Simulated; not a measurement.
# Formation energy and levels of the substitutional impurity Si_F in MgF2 (P4_2/mnm), part 2 of 2

Wanted: the transition levels of a substitutional impurity in MgF2 (P4_2/mnm), from a cell of 72 host atoms with 1 F taken out and 1 Si put in.

Place-levels on PBEsol runs: charge-transition levels and formation energies with image-charge correction and potential alignment at the atomic sites; PAW set soft_1.

So far: The starting structure; What was run first; Placing the levels, PBEsol.

### 3. Placing the levels, PBEsol (continued)

Levels between the charges placed, in eV above the valence top:

```csv
,gap (eV),(+1/0),(0/−1),(−1/−2)
PBEsol,6.89,5.60,6.10,6.37
```

Corrections by state:

```csv
charge,moment (μB),image terms and alignment (eV),band filling (eV),ε used,"over the lowest of its charge, as the program ranks them, band filling apart (eV)"
+1,0.0,0.470,-,"principal values (4.84, 5.73, 5.73)",0.000
0,1.0,0.000,-,-,0.000
−1,2.0,0.174,-,"principal values (4.84, 5.73, 5.73)",0.000
−2,1.0,0.962,-,"principal values (4.84, 5.73, 5.73)",0.000
+1,2.0,0.517,-,"principal values (4.84, 5.73, 5.73)",1.146
0,3.0,0.000,-,-,0.347
−1,0.0,0.209,-,"principal values (4.84, 5.73, 5.73)",0.557
```

The charged structures listed were also run neutral, and place-levels reads from each pair, by the potential or the spins, how wide the charge is by which they differ; that can be the carrier of either run.

```csv
charge,rms radius (Å),spread where it is widest against the cell (Å),wide from (Å),reading
+1,3.5,2.37,1.59,wide
−1,2.0,1.17,1.61,narrow
−2,2.1,1.29,1.61,narrow
```

The neutral runs of these pairs need not share the spin of the lowest neutral state, and very wide values only mean spread over the cell.

From the program's caveats on the states, each cut to its opening words:

- charge +1: it parts from the run at its places by a charge that spreads by about 2.4 Å along one vector (1.6 Å or more is wide), by its potential at epsilon [2.03, 2.03, [...]
- charge +1: its alignment with the host at atomic sites is doubtful: the mean over the far sites moves by -0.0832 eV from their farther parts to their nearer, more than [...]
- charge +1: its displacements don't fall off away from the defect: farther atoms stand 0.095 Å off the host's places
- charge 0 (1 μB): its alignment with the host at atomic sites is doubtful: the mean over the far sites moves by -0.1183 eV from their farther parts to their nearer, more than [...]
- charge 0 (1 μB): its displacements don't fall off away from the defect: farther atoms stand 0.083 Å off the host's places
- charge −1 (2 μB): its displacements don't fall off away from the defect: farther atoms stand 0.084 Å off the host's places
- charge −1 (2 μB), +1 (2 μB), 0 (3 μB): flagged: stability check not made
- charge −2 (1 μB): it parts from the run that its charge is read beside by 2 carriers, of which the mean alone is read, by its potential at epsilon [2.03, 2.03, 2.06], taken for [...]
- charge −2 (1 μB): the far atoms show a dipole or second moment of the defect's charge, for which the correction takes or leaves out 0.097 eV: further moments aren't read, and [...]
- charge −2 (1 μB): its displacements don't fall off away from the defect: farther atoms stand 0.096 Å off the host's places
- charge +1 (2 μB): its displacements don't fall off away from the defect: farther atoms stand 0.064 Å off the host's places
- charge 0 (3 μB): its displacements don't fall off away from the defect: farther atoms stand 0.058 Å off the host's places
- charge −1: the far atoms show a dipole or second moment of the defect's charge, for which the correction takes or leaves out 0.051 eV: further moments aren't read, and [...]
- charge −1: its displacements don't fall off away from the defect: farther atoms stand 0.066 Å off the host's places

The host's formation energy from the elements is -3.531 eV per atom; it sets how far the chemical potentials can move.

Limit set by the element alone; other compounds of these elements are not counted. Chemical potentials from the elements' reference states: F 0.00 eV, Mg -10.59 eV, Si 0.00 eV. Formation energies (F-rich), with the Fermi level at the valence top and at the conduction bottom (gap 6.89 eV):

```csv
charge,at valence top (eV),at conduction bottom (eV),correction included (eV)
+1,5.95,12.84,0.47
0,11.55,11.55,0.00
−1,17.65,10.76,0.17
−2,24.02,10.24,0.96
```

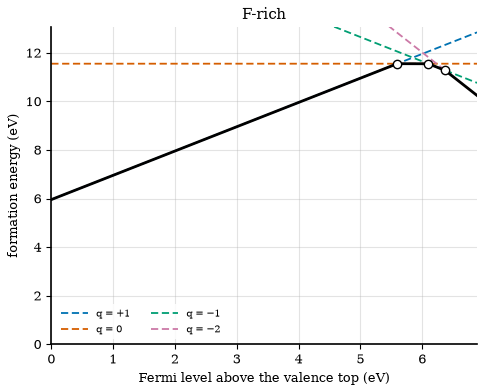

Formation energy against Fermi level; the thick line follows the lowest charge state and circles mark the transition levels.

Limit set by the element alone; other compounds of these elements are not counted. Chemical potentials from the elements' reference states: Mg 0.00 eV, F -5.30 eV, Si 0.00 eV. Formation energy by charge state (Mg-rich; gap 6.89 eV):

```csv
charge,at valence top (eV),at conduction bottom (eV),correction included (eV)
+1,0.66,7.55,0.47
0,6.25,6.25,0.00
−1,12.35,5.47,0.17
−2,18.72,4.95,0.96
```

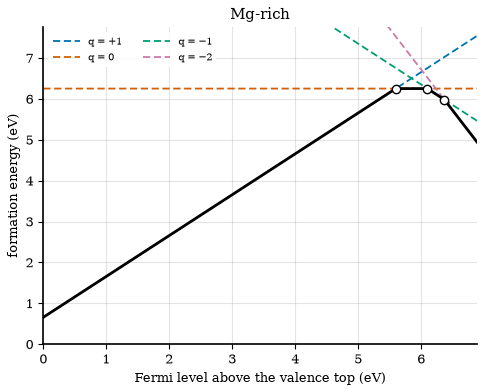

Formation energy against Fermi level; the thick line follows the lowest charge state and circles mark the transition levels.

### 4. Summary of results

| Quantity | Value |
| --- | --- |
| gap of the host | 6.89 eV (PBEsol) |
| level (plus 1/0) | 5.60 eV above the valence top |
| level (0/minus 1) | 6.10 eV above the valence top |
| level (minus 1/minus 2) | 6.37 eV above the valence top |
| lowest of the charges placed, just above the valence top (0.02 eV) | +1 |
| lowest of the charges placed, just below the conduction bottom (0.02 eV) | −2 |
| lowest formation energy at mid-gap of the charges run, F-rich | 9.40 eV |
| lowest formation energy at mid-gap of the charges run, Mg-rich | 4.10 eV |

In words: Of the charges placed (−2, −1, 0 and +1), the lowest changes at 5.60 eV (+1/0), 6.10 eV (0/−1) and 6.37 eV (−1/−2) above the valence top, in a gap of 6.89 eV. (−1/−2) lies nearer to a band edge than the share of the finite-size correction in it (0.79 eV), and that correction holds for a localised charge alone. Charges above +1 and below −2 were not placed, so these runs say nothing of levels that involve them. States placed: +1 at 0 μB and 2 μB; 0 at 1 μB and 3 μB; −1 at 2 μB and 0 μB; −2 at 1 μB. Other spin states or structures, where not listed, weren't placed. At charge −2, −1, 0 and +1 the atom put in ends up to 1.3 Å from its starting place, so the name tells the start alone and the levels can join different sites. Si is taken at its element; compounds, which aren't counted here, bound the chemical potentials and would shift these formation energies. The program doubts the alignment of potentials for at least one state, a sign that the cell is small. Keep in mind: PBEsol makes the gap too small and tends to spread out bound carriers; where a gas molecule sets a chemical potential or the host's formation energy, its binding is uncorrected.

Measured cost of this study's runs, whether or not they are used above, all on 4 threads of Intel Xeon Platinum 8259CL at 2.50GHz (Skylake/Cascade Lake), shared host:

| run | level | formula | atoms | charge | k-mesh | cutoff | runs | wall time |
| --- | --- | --- | --- | --- | --- | --- | --- | --- |
| relaxation of atoms | PBEsol, spin-polarised | Mg24SiF47 | 72 | -2 to +1 | 1×1×1 | 420 eV | 5 | 4.8 to 24 min each |
| relaxation of atoms | PBEsol | Mg24SiF47 | 72 | -1 to +1 | 1×1×1 | 420 eV | 2 | 2.4 to 8.2 min each |
| relaxation of atoms | PBEsol | MgF2 | 18 | 0 | 2×2×1 | 420 eV | 1 | 3.2 s |
| SCF and bands | PBEsol | MgF2 | 6 | 0 | 6×6×9 | 420 eV | 2 | 4.8 to 5 s each |
| SCF and fields at the nuclei, from a saved state | PBEsol, spin-polarised | Mg24SiF47 | 72 | -2 to +1 | 2×2×2 | 420 eV | 5 | 2.8 to 3.5 min each |
| SCF, from a saved state | PBEsol, spin-polarised | Mg24SiF47 | 72 | 0 | 2×2×2 | 420 eV | 5 | 3.1 to 8.1 min each |
| SCF, from a saved state | PBEsol | Mg24SiF47 | 72 | -1 to +1 | 2×2×2 | 420 eV | 2 | 71 to 92 s each |
| SCF | PBEsol | MgF2 | 18 | 0 | 4×4×2 | 420 eV | 1 | 2.4 s |
| place-levels (post-processing) | PBEsol | Mg24SiF47 | 72 | 0 | – | – | 1 | 1.8 s |

Each time is that of one step. Some steps read the files of earlier runs, which need not all be listed here.

[Logs are printed without paths, hosts, clocks, repeated set-up lines and the standing remarks that a program may print on its own settings, such as how far it seeks lower states.]

[Hosts, paths, dates, database ids (printed as entryN), source tags and the programs' standing remarks are cut or masked in the printed files.]

[Where a table of states has a column of steps, it counts the stored structures, which are thinned; the runs took as many ionic steps or more.]

[A defect's name tells the site on which it was built; relaxed atoms can leave that site.]

[For some hosts the program warned that the k-mesh of the response run may be too coarse for force constants and the static dielectric constant; such warnings are not shown here.]
